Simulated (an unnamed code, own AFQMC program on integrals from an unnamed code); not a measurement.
# AlGeH₂ (doublet): quantum Monte Carlo beside coupled cluster at scale of all distances = 1.115, cc-pVDZ, part 2 of 2

unnamed code, Gaussian basis, and an in-house AFQMC program on its integrals; all values are calculated; cc-pVDZ, frozen cores. Earlier steps stand in the parts before.

## Step 9: CCSDT(Q) on UHF

in.yaml reads:

```yaml
crystal:
  periodic: [false, false, false]
  atoms:
    - {symbol: Ge, position_ang: [0.000000, 0.000000, 0.817781]}
    - {symbol: Al, position_ang: [0.000000, 0.000000, -1.985558]}
    - {symbol: H, position_ang: [0.000000, -1.532709, -2.892140]}
    - {symbol: H, position_ang: [0.000000, 1.532709, -2.892140]}
basis:
  gaussian: {orbitals: cc-pVDZ}
magnetization: {spin_polarized: true, initial_magnetization: 1}
correlation: {method: ccsdt_q, electrons: outside_noble_gas}
```

Launch:

```sh
$ dft run in.yaml --threads 1 --pin off --events-out ev --progress --plain --max-ram 1382MiB
```

The program printed:

```text
Functional definition: HF
  name "HF"
  cite "Fock, Z. Phys. 61, 126 (1930) doi:10.1007/BF01340294"
  parent pbe
  exchange = exact_x
  correlation = 0
1049 factors; integrals over basis functions are off by at most 2.3e-7 eV
mean field evaluation 1: about -63084.1533 eV, gradient 7.7e0 eV
mean field evaluation 2: about -63084.1670 eV, gradient 7.7e0 eV
mean field evaluation 4: about -63085.3425 eV, gradient 1.1e0 eV
mean field evaluation 8: about -63085.3735 eV, gradient 7.0e-3 eV
mean field evaluation 16: about -63085.3895 eV, gradient 2.5e-1 eV
mean field evaluation 32: about -63085.3733 eV, gradient 4.5e-2 eV
mean field evaluation 64: about -63085.2105 eV, gradient 6.3e-6 eV
mean field evaluation 96: about -63085.3014 eV, gradient 7.0e-1 eV
mean field evaluation 128: about -63085.2742 eV, gradient 3.2e-2 eV
mean field evaluation 160: about -63085.3915 eV, gradient 8.3e-2 eV
mean field evaluation 192: about -63084.6302 eV, gradient 1.1e0 eV
mean field evaluation 224: about -63085.2094 eV, gradient 1.2e-1 eV
mean field evaluation 256: about -63083.9404 eV, gradient 4.4e0 eV
mean field evaluation 288: about -63084.5623 eV, gradient 3.8e-3 eV
mean field evaluation 320: about -63084.0165 eV, gradient 3.2e0 eV
mean field evaluation 352: about -63082.3552 eV, gradient 3.3e0 eV
mean field evaluation 384: about -63082.4371 eV, gradient 1.8e-3 eV
mean field evaluation 416: about -63082.0450 eV, gradient 6.7e-2 eV
mean field evaluation 448: about -63085.2090 eV, gradient 1.9e-1 eV
mean field evaluation 480: about -63084.5574 eV, gradient 3.3e-1 eV
mean field evaluation 512: about -63083.7144 eV, gradient 8.8e-2 eV
mean field evaluation 544: about -63081.8784 eV, gradient 7.0e-1 eV
mean field evaluation 576: about -63082.4371 eV, gradient 8.1e-3 eV
mean field evaluation 608: about -63081.5385 eV, gradient 2.2e-1 eV
mean field evaluation 640: about -63085.2105 eV, gradient 1.7e-2 eV
mean field evaluation 672: about -63084.5623 eV, gradient 2.3e-3 eV
mean field evaluation 704: about -63083.7146 eV, gradient 1.9e-1 eV
mean field evaluation 736: about -63082.4357 eV, gradient 1.5e-1 eV
mean field evaluation 768: about -63082.2483 eV, gradient 3.5e0 eV
mean field evaluation 800: about -63085.3702 eV, gradient 2.2e-1 eV
mean field evaluation 832: about -63084.5611 eV, gradient 1.2e-1 eV
mean field evaluation 864: about -63083.7117 eV, gradient 1.2e-1 eV
mean field evaluation 896: about -63081.5382 eV, gradient 6.6e-4 eV
mean field evaluation 928: about -63081.7526 eV, gradient 1.1e-3 eV
mean field evaluation 960: about -63081.8532 eV, gradient 5.1e-2 eV
mean field evaluation 992: about -63081.1794 eV, gradient 6.3e0 eV
mean field evaluation 1024: about -63085.1267 eV, gradient 2.3e0 eV
mean field evaluation 1056: about -63084.0291 eV, gradient 2.8e0 eV
mean field evaluation 1088: about -63083.7173 eV, gradient 8.3e-3 eV
mean field evaluation 1120: about -63084.4266 eV, gradient 2.2e0 eV
mean field evaluation 1152: about -63083.7162 eV, gradient 5.3e-2 eV
mean field evaluation 1184: about -63081.8523 eV, gradient 2.3e-1 eV
mean field evaluation 1216: about -63083.7144 eV, gradient 2.1e-1 eV
mean field evaluation 1248: about -63081.9835 eV, gradient 8.2e-1 eV
mean field evaluation 1280: about -63081.7451 eV, gradient 6.0e-4 eV
mean field evaluation 1312: about -63085.3735 eV, gradient 4.9e-3 eV
mean field evaluation 1344: about -63085.2105 eV, gradient 1.7e-3 eV
mean field evaluation 1376: about -63084.4277 eV, gradient 2.8e0 eV
mean field evaluation 1408: about -63083.7145 eV, gradient 8.3e-2 eV
mean field evaluation 1440: about -63081.0055 eV, gradient 8.2e0 eV
mean field evaluation 1472: about -63083.1364 eV, gradient 2.3e-2 eV
mean field evaluation 1504: about -63081.8315 eV, gradient 6.3e-1 eV
mean field evaluation 1536: about -63082.0712 eV, gradient 4.5e-4 eV
mean field -63085.39163850 eV, -2318.3453819005 hartree, gradient 2.0e-6 eV, S^2 0.984922; 25 other end points of the search recorded, 0 dependent functions left out
determinant -63085.39163850 eV, -2318.3453819005 hartree, with singles and doubles -63089.60745143 eV, -2318.5003101681 hartree
determinant -63085.21054813 eV, -2318.3387269522 hartree, with singles and doubles -63089.44878639 eV, -2318.4944793357 hartree
determinant -63084.66052935 eV, -2318.3185141349 hartree, with singles and doubles -63088.58569758 eV, -2318.4627614069 hartree
determinant -63084.56231871 eV, -2318.3149049603 hartree, with singles and doubles -63088.55182558 eV, -2318.4615166339 hartree
determinant -63084.53494708 eV, -2318.3138990718 hartree, with singles and doubles -63088.55043852 eV, -2318.4614656601 hartree
determinant -63083.71729849 eV, -2318.2838510403 hartree, with singles and doubles -63088.10390909 eV, -2318.4450560063 hartree
determinant -63083.13643925 eV, -2318.2625048570 hartree, with singles and doubles -63087.41396293 eV, -2318.4197009526 hartree
determinant -63082.43713784 eV, -2318.2368060041 hartree, with singles and doubles -63086.38429185 eV, -2318.3818612385 hartree
determinant -63082.07116175 eV, -2318.2233566307 hartree, with singles and doubles -63086.44859893 eV, -2318.3842244801 hartree
determinant -63082.04514414 eV, -2318.2224005011 hartree, with singles and doubles -63086.22712775 eV, -2318.3760855643 hartree
determinant -63081.92001304 eV, -2318.2178020182 hartree, with singles and doubles -63086.25422488 eV, -2318.3770813655 hartree
determinant -63085.39163850 eV, -2318.3453819005 hartree, with singles and doubles -63089.63251576 eV, -2318.5012312654 hartree
determinant -63085.21054813 eV, -2318.3387269522 hartree, with singles and doubles -63089.44866998 eV, -2318.4944750575 hartree
determinant -63085.37353393 eV, -2318.3447165699 hartree, with singles and doubles -63089.63918081 eV, -2318.5014762014 hartree
determinant -63085.37353393 eV, -2318.3447165699 hartree, with singles and doubles -63089.63895438 eV, -2318.5014678803 hartree
19 core orbitals not correlated: weight in the atoms' cores, before any rotation towards them, 1.000 or more for the frozen orbitals, at most 0.000 for the correlated occupied ones
reference -63085.37353393 eV, -2318.3447165699 hartree; 5, 4 occupied and 31, 32 virtual orbitals, 1049 factors
second order -3.22375905 eV of doubles, -0.00000000 eV of singles
cycle   1  -3.92660840 eV  change   -7.0e-1 eV  update   8.7e-2
cycle   2  -4.35163411 eV  change   -4.3e-1 eV  update   4.1e-2
cycle   3  -4.40524199 eV  change   -5.4e-2 eV  update   1.8e-2
cycle   4  -4.41532980 eV  change   -1.0e-2 eV  update   9.4e-3
cycle   5  -4.41799139 eV  change   -2.7e-3 eV  update   4.6e-3
cycle   6  -4.41768268 eV  change    3.1e-4 eV  update   2.7e-3
cycle   7  -4.41733647 eV  change    3.5e-4 eV  update   1.3e-3
cycle   8  -4.41813249 eV  change   -8.0e-4 eV  update   6.5e-4
cycle   9  -4.41848309 eV  change   -3.5e-4 eV  update   3.1e-4
cycle  10  -4.41819905 eV  change    2.8e-4 eV  update   1.6e-4
cycle  11  -4.41814200 eV  change    5.7e-5 eV  update   8.8e-5
cycle  12  -4.41821409 eV  change   -7.2e-5 eV  update   4.3e-5
cycle  13  -4.41827991 eV  change   -6.6e-5 eV  update   2.4e-5
cycle  14  -4.41830121 eV  change   -2.1e-5 eV  update   1.2e-5
cycle  15  -4.41829209 eV  change    9.1e-6 eV  update   6.3e-6
cycle  16  -4.41828619 eV  change    5.9e-6 eV  update   3.3e-6
cycle  17  -4.41828466 eV  change    1.5e-6 eV  update   1.8e-6
cycle  18  -4.41828453 eV  change    1.3e-7 eV  update   1.1e-6
cycle  19  -4.41828572 eV  change   -1.2e-6 eV  update   6.4e-7
cycle  20  -4.41828645 eV  change   -7.3e-7 eV  update   3.3e-7
perturbative correction -0.00682211 eV, -0.0002507077 hartree
Total energy: -63089.79864248 eV, -2318.5073363098 hartree
```

It took 43 s on 1 thread of Intel Xeon 6975P-C (Granite Rapids), shared host.

From the report: ⟨S²⟩ of the determinant 0.761 (pure doublet: 0.75); correlation -4.4251 eV; T1 0.022; largest double amplitude 0.10.

## Step 10: Phaseless AFQMC, CISD trial on UHF

It reads the integrals that the CCSD(T) run on this determinant wrote.

Launch:

```sh
$ afqmc ham --method phaseless --trial cisd --walkers 60 --populations 1 --least-time 40 --time-step 0.005 --steps-per-block 50 --equilibration-blocks 28 --max-blocks 300 --target-error 0.00036 --factor-cut 1e-05 --start spin_pure --seed 2075 --release-times 0.24,0.51,0.99,1.62,2.4 --release-step 0.03 --release-every 4 --taylor-order 6
```

The program printed:

```text
orbitals 36  electrons 5 4  factors 262 of 595
reference energy -2318.34471586 Eh
CCSD correlation -0.15675100 Eh in 12 cycles, weight of the determinant in the CISD state 0.8671
energy of the start -2318.501295 Eh
 block  time / (1/Eh)  mean weight  energy / Eh
     1     0.250  0.9992  -2318.499287
     2     0.500  0.9997  -2318.499072
     3     0.750  1.0001  -2318.499862
     4     1.000  1.0001  -2318.501275
     5     1.250  0.9997  -2318.502277
     6     1.500  0.9996  -2318.502799
     7     1.750  1.0014  -2318.503042
     8     2.000  0.9994  -2318.504130
     9     2.250  0.9996  -2318.504951
    10     2.500  1.0017  -2318.508209
    11     2.750  0.9992  -2318.507061
    16     4.000  0.9998  -2318.508172
    21     5.250  1.0005  -2318.504259
    26     6.500  1.0006  -2318.506463
    31     7.750  1.0001  -2318.505277
    36     9.000  1.0003  -2318.505575
    41    10.250  1.0010  -2318.503010
    46    11.500  0.9992  -2318.505236
    51    12.750  1.0013  -2318.506666
    56    14.000  1.0010  -2318.511923
    61    15.250  0.9998  -2318.509656
    66    16.500  1.0002  -2318.507596
    71    17.750  1.0030  -2318.510786
    76    19.000  1.0013  -2318.511351
    81    20.250  1.0004  -2318.505802
    86    21.500  1.0002  -2318.505547
    91    22.750  0.9971  -2318.508649
    96    24.000  1.0003  -2318.509182
   101    25.250  1.0010  -2318.510435
   106    26.500  1.0000  -2318.504436
   111    27.750  1.0011  -2318.505685
   116    29.000  0.9997  -2318.506425
   121    30.250  1.0002  -2318.505841
   126    31.500  0.9994  -2318.505820
   131    32.750  1.0013  -2318.505970
   136    34.000  1.0020  -2318.504930
   141    35.250  0.9997  -2318.504985
   146    36.500  1.0014  -2318.505939
   151    37.750  1.0003  -2318.504790
   156    39.000  0.9998  -2318.510286
   161    40.250  0.9996  -2318.506463
   166    41.500  1.0006  -2318.511902
   171    42.750  0.9997  -2318.510845
   176    44.000  0.9992  -2318.507190
   181    45.250  1.0002  -2318.504259
   186    46.500  1.0013  -2318.506816
   191    47.750  1.0020  -2318.504348
   196    49.000  1.0008  -2318.508993
   201    50.250  0.9983  -2318.504977
   206    51.500  0.9994  -2318.505961
   211    52.750  1.0012  -2318.504055
   216    54.000  0.9992  -2318.504174
   221    55.250  0.9998  -2318.508349
   226    56.500  0.9996  -2318.510234
blocks merged  error / Eh  count
     1  0.000174  200
     2  0.000224  100
     4  0.000285  50
     8  0.000330  25
    16  0.000382  12
released: time / (1/Eh)  energy / Eh  error  mean overlap
  0.24  -2318.507151  0.000352  0.9857
  0.51  -2318.506735  0.000392  1.0123
  0.99  -2318.506986  0.000278  1.0201
  1.62  -2318.507421  0.000328  1.0236
  2.40  -2318.506981  0.000409  1.0312
energy -2318.506809 +/- 0.000330 Eh
```

Hardware: 1 thread of Intel Xeon 6975P-C (Granite Rapids), shared host.

Energy -63089.7843 ± 0.0090 eV. Caveats: constraint bias not in the error.

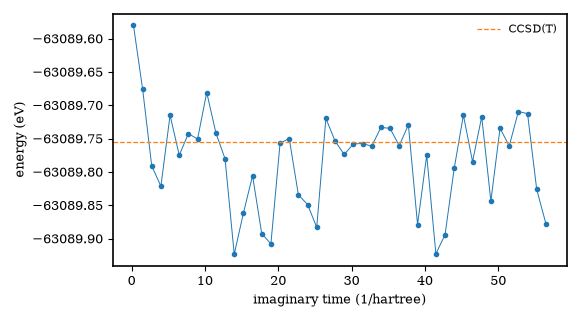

Block energies along the walk.

## Step 11: Phaseless AFQMC, single-determinant trial on UHF

It reads the integrals that the CCSD(T) run on this determinant wrote.

Launch:

```sh
$ afqmc ham --method phaseless --trial hf --walkers 120 --populations 1 --least-time 40 --time-step 0.005 --steps-per-block 20 --equilibration-blocks 112 --max-blocks 600 --target-error 0.00108 --factor-cut 1e-05 --start spin_pure --seed 5693 --taylor-order 6
```

The program printed:

```text
orbitals 36  electrons 5 4  factors 262 of 595
reference energy -2318.34471586 Eh
CCSD correlation -0.15675100 Eh in 12 cycles, weight of the determinant in the CISD state 0.8671
energy of the start -2318.344812 Eh
 block  time / (1/Eh)  mean weight  energy / Eh
     1     0.100  1.0005  -2318.365195
     2     0.200  1.0003  -2318.382266
     3     0.300  1.0012  -2318.397758
     4     0.400  1.0000  -2318.408893
     5     0.500  1.0016  -2318.418863
     6     0.600  1.0005  -2318.430278
     7     0.700  1.0004  -2318.432697
     8     0.800  1.0001  -2318.442026
     9     0.900  1.0012  -2318.448365
    10     1.000  1.0004  -2318.454688
    18     1.800  1.0002  -2318.489421
    35     3.500  0.9996  -2318.508894
    52     5.200  0.9995  -2318.525382
    69     6.900  0.9997  -2318.528098
    86     8.600  1.0012  -2318.500754
   103    10.300  0.9992  -2318.500303
   120    12.000  1.0013  -2318.552457
   137    13.700  0.9990  -2318.510449
   154    15.400  0.9997  -2318.511339
   171    17.100  1.0004  -2318.500754
   188    18.800  1.0022  -2318.506926
   205    20.500  0.9969  -2318.516716
   222    22.200  1.0005  -2318.507893
   239    23.900  1.0015  -2318.513595
   256    25.600  1.0002  -2318.497263
   273    27.300  0.9988  -2318.511976
   290    29.000  0.9990  -2318.508583
   307    30.700  0.9993  -2318.507073
   324    32.400  1.0000  -2318.504456
   341    34.100  1.0006  -2318.521909
   358    35.800  0.9975  -2318.506620
   375    37.500  0.9997  -2318.504340
   392    39.200  1.0004  -2318.493384
   409    40.900  1.0006  -2318.500300
   426    42.600  1.0005  -2318.494945
   443    44.300  1.0001  -2318.481804
   460    46.000  0.9986  -2318.491390
   477    47.700  1.0007  -2318.517426
   494    49.400  0.9980  -2318.507224
   511    51.100  0.9997  -2318.505313
   528    52.800  1.0003  -2318.503572
   545    54.500  0.9999  -2318.502276
   562    56.200  1.0004  -2318.498187
   579    57.900  1.0004  -2318.507897
   596    59.600  0.9984  -2318.510491
   613    61.300  1.0005  -2318.495213
   630    63.000  1.0014  -2318.518997
   647    64.700  0.9970  -2318.515180
   664    66.400  1.0000  -2318.498971
   681    68.100  0.9993  -2318.493677
   698    69.800  0.9976  -2318.496335
blocks merged  error / Eh  count
     1  0.000482  600
     2  0.000652  300
     4  0.000869  150
     8  0.001121  75
    16  0.001346  37
    32  0.001374  18
    64  0.001685  9
energy -2318.504966 +/- 0.001374 Eh
```

Energy -63089.7341 ± 0.0374 eV. Caveats: constraint bias not in the error.

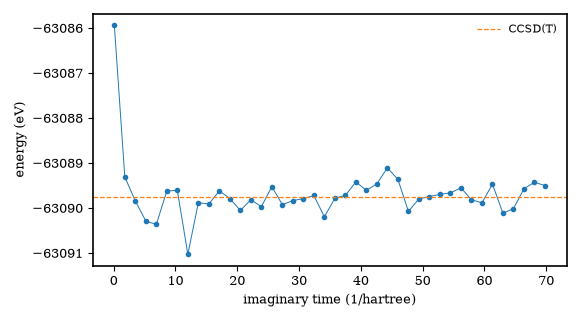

Block energies along the walk.

## Step 12: Free-projection AFQMC, CISD trial on UHF

It reads the integrals that the CCSD(T) run on this determinant wrote.

Launch:

```sh
$ afqmc ham --method free --trial cisd --walkers 60 --time-step 0.03 --max-blocks 80 --target-error 0.00036 --factor-cut 1e-05 --seed 9387 --times 0,0.3,0.6,1.2,1.8,2.4,3.6,4.8,6 --taylor-order 8
```

The program printed:

```text
orbitals 36  electrons 5 4  factors 262 of 595
reference energy -2318.34471586 Eh
CCSD correlation -0.15675100 Eh in 12 cycles, weight of the determinant in the CISD state 0.8671
repeat  energy at the last time / Eh  error
    10  -2318.506644  0.001610
    20  -2318.506324  0.000878
    30  -2318.506526  0.000681
    40  -2318.506821  0.000564
    50  -2318.506597  0.000506
    60  -2318.506920  0.000476
    70  -2318.506983  0.000425
    80  -2318.507273  0.000418
time / (1/Eh)  energy / Eh  error  mean overlap
  0.00  -2318.501376  0.000071  1.1522
  0.30  -2318.503407  0.000106  1.1543
  0.60  -2318.504619  0.000113  1.1569
  1.20  -2318.506099  0.000182  1.1588
  1.80  -2318.506733  0.000170  1.1624
  2.40  -2318.507061  0.000179  1.1597
  3.60  -2318.507278  0.000257  1.1693
  4.80  -2318.506835  0.000291  1.2058
  6.00  -2318.507273  0.000418  1.1936
energy -2318.507273 +/- 0.000418 Eh
```

Hardware: 1 thread of Intel Xeon 6975P-C (Granite Rapids), shared host.

Energy -63089.7969 ± 0.0114 eV. Caveats: remainder of the start not in the error.

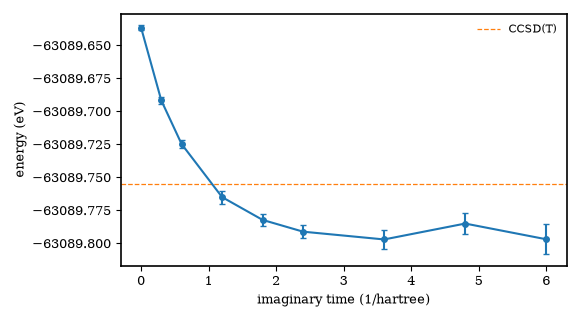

Energy against projection time, with error bars.

## Step 13: AFQMC on the ladder

On the UHF determinant, counted from CCSDT(Q) (a yardstick, not exact):

| level | energy (eV) | from CCSDT(Q) (kcal/mol) | statistical error (kcal/mol) |
| --- | --- | --- | --- |
| HF | -63085.3735 | +102.05 |  |
| MP2 | -63088.5972 | +27.71 |  |
| CCSD | -63089.6389 | +3.68 |  |
| CCSD(T) | -63089.7552 | +1.00 |  |
| CCSDT(Q) | -63089.7986 | 0.00 |  |
| Phaseless AFQMC, CISD trial, step 0.005, 60 walkers | -63089.7843 | +0.33 | 0.21 |
| Phaseless AFQMC, single-determinant trial, step 0.005, 120 walkers | -63089.7341 | +1.49 | 0.86 |
| Free-projection AFQMC, CISD trial, step 0.03, 60 walkers | -63089.7969 | +0.04 | 0.26 |

The functionals' totals stand on their own zeros and serve differences with other points: PBE -63131.864 eV; r2SCAN -63142.993 eV; PBE0 -63133.927 eV; B3LYP -63146.242 eV; wB97M-V -63140.435 eV; B2PLYP -63129.513 eV.

## Step 14: What came out

The summary covers parts 1 to 2.

```
                                                      quantity                  value
                                  CCSD(T) on UHF from CCSDT(Q)         +1.00 kcal/mol
              Phaseless AFQMC, CISD trial on UHF from CCSDT(Q)  +0.33 ± 0.21 kcal/mol
Phaseless AFQMC, single-determinant trial on UHF from CCSDT(Q)  +1.49 ± 0.86 kcal/mol
        Free-projection AFQMC, CISD trial on UHF from CCSDT(Q)  +0.04 ± 0.26 kcal/mol
```

On UHF the phaseless walk with the CISD trial lies +0.33 kcal/mol from CCSDT(Q), within three error bars. Free projection has no constraint; at the last time it gives +0.04 ± 0.26 kcal/mol, and from a start that isn't spin pure other spins can mix in. Error bars are statistical and leave out the constraint, the time step and what remains of the start.
